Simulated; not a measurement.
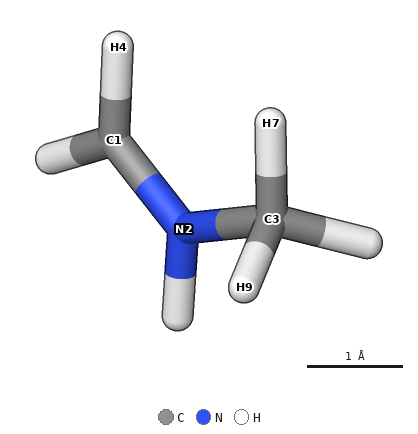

The input geometry (stick view, seen at a tilt; atoms are numbered from 1 in the order of the input).

## C$_{2}$H$_{6}$N (charge +1): single-point calculation

System: C$_{2}$H$_{6}$N, charge +1.
Method: RKS r2SCAN-D4/def2-TZVPP.

The geometry is a minimum found at another level. The geometry comes from this level: PBE0-D4/def2-TZVP.

### Input file
```yaml
crystal:
  periodic: [false, false, false]
  atoms:
    - {symbol: C, position_ang: [-0.403440, 0.680014, -1.079082]}
    - {symbol: N, position_ang: [-0.065159, 0.494881, 0.128754]}
    - {symbol: C, position_ang: [0.333776, -0.771245, 0.729309]}
    - {symbol: H, position_ang: [-0.411828, -0.158098, -1.769156]}
    - {symbol: H, position_ang: [-0.681224, 1.674316, -1.413403]}
    - {symbol: H, position_ang: [-0.067329, 1.300260, 0.752575]}
    - {symbol: H, position_ang: [0.299505, -1.556628, -0.022329]}
    - {symbol: H, position_ang: [-0.349511, -0.997892, 1.549016]}
    - {symbol: H, position_ang: [1.345210, -0.665608, 1.124306]}
basis:
  gaussian: {orbitals: def2-TZVPP}
total_charge: 1
hamiltonian: {xc: r2scan, dispersion: d4}
```

Launched with:
```bash
dft run in.yaml --threads 2 --pin off --events-out ev --progress --plain --max-ram 4352MiB
```

### The program's output
```
Functional definition: r2SCAN
  name "r2SCAN"
  cite "Furness, Kaplan, Ning, Perdew & Sun, J. Phys. Chem. Lett. 11, 8208 (2020) doi:10.1021/acs.jpclett.0c02405"
  cite "Furness, Kaplan, Ning, Perdew & Sun, J. Phys. Chem. Lett. 11, 9248 (2020) doi:10.1021/acs.jpclett.0c03077"
  parent r2scan
  parameter k0 = 0.174
  parameter k1 = 0.065
  parameter a1 = 4.9479
  exchange = r2scan_x(k0 = k0, k1 = k1, a1 = a1)
  correlation = r2scan_c
869 factors; their error is unknown
mean field evaluation 1: about -3640.0024 eV, gradient 8.0e1 eV
mean field evaluation 2: about -3624.3911 eV, gradient 1.1e2 eV
mean field evaluation 4: about -3653.4157 eV, gradient 7.0e0 eV
mean field evaluation 8: about -3653.5268 eV, gradient 1.2e-1 eV
mean field evaluation 16: about -3653.5049 eV, gradient 6.5e-5 eV
mean field -3653.50490766 eV, -134.2638289221 hartree, gradient 1.2e-5 eV, S^2 0.000000; 0 other end points of the search recorded, 0 dependent functions left out
reference -3653.50491782 eV, -134.2638292955 hartree; 12, 12 occupied and 165, 165 virtual orbitals, 869 factors
Total energy: -3653.52556865 eV, -134.2645881992 hartree
```

### Results in brief

```csv
quantity,value
outcome,converged
total energy,−3653.5256 eV
mean-field energy,−3653.5049 eV
dispersion energy,−0.0207 eV
SCF solution under orbital rotations,stable
hardware,"2 threads of Arm Neoverse V1, 95 GiB of memory available, shared host"
wall time,3.3 s (CPU time 6.2 s)
peak memory,0.17 GiB
```
